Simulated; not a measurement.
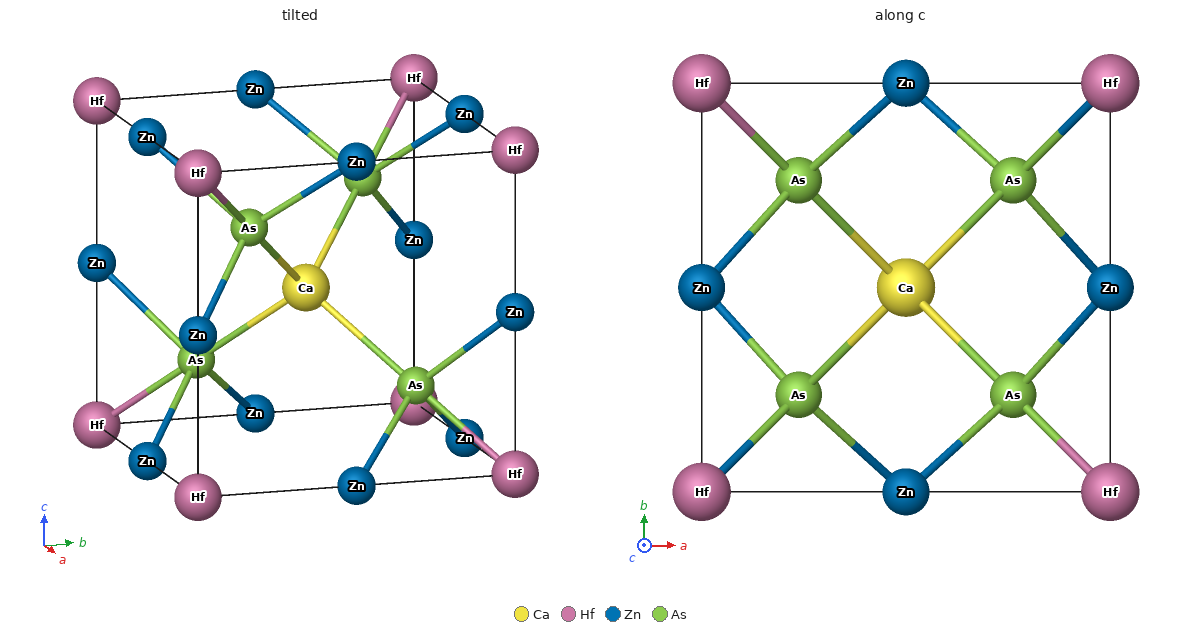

The figure gives a ball-and-stick picture of the atoms, viewed slightly off an axis and along the c axis. The wireframe shows the conventional unit cell. Cell: a = 6.17 Å, b = 6.17 Å, c = 6.17 Å, α = 90.00°, β = 90.00°, γ = 90.00°.

Provenance: a structure type filled with these elements by a generator (whether the compound takes this form wasn't checked). Earlier steps of the study, as a rule a relaxation of our own, may have changed the cell and positions, so they can lie some per cent off the listed ones. It was run through an electronic-structure code as a DFT input.

Q: What structure is drawn here?

A: The material is CaHfZn3As4. It belongs to space group P-43m (No. 215) and has a primitive cubic lattice. In the cell are 1 Ca, 1 Hf, 3 Zn, 4 As, which makes 1 formula unit. Each Ca has four As in a tetrahedral arrangement at about 2.8 Å. Each Hf has four As in a tetrahedral arrangement at about 2.5 Å. Each Zn has four As in a tetrahedral arrangement at about 2.6 Å. Each As atom has three Zn, one Ca and one Hf (about 2.6 Å to Zn, 2.8 Å to Ca, 2.5 Å to Hf) around it. Not all metal-metal contacts are counted. The bonds build a three-dimensional framework.

Method used: DFT PBE, scalar-relativistic, plane waves, PAW. It ran with plane-wave cutoff 420 eV, Brillouin-zone sampling on a 6×6×6 mesh, Gaussian smearing of 0.02 eV, no spin polarisation.

Q: What is the electronic character?

A: A semiconductor at this level, with a gap of 0.94 eV, indirect.

Q: State the Bader charges by element.

A: Ca +1.42 e; Hf +1.63 e; Zn +0.42 e; As -1.08 e.

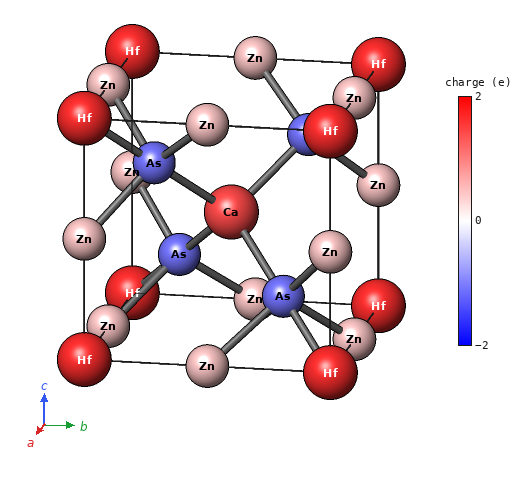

The atoms coloured by those charges. The run's cell of 9 atoms is drawn.

Q: Is the structure relaxed at this level of theory?

A: Yes. All forces vanish to within 0.01 eV/Å. The pressure is 0.0 GPa, close to zero.

Time and hardware: the PBE single point behind this (9 atoms in its input) needed 3.7 min (wall time) on one thread of Intel Xeon Platinum 8375C (Ice Lake), with a peak memory of 1.3 GiB. Command: `dft run input.yaml --threads 1 --pin off --max-ram 2560MiB --backend cpu --events-out ev --progress --plain --runs-dir out`. The host was shared with other jobs. The program was a development build.
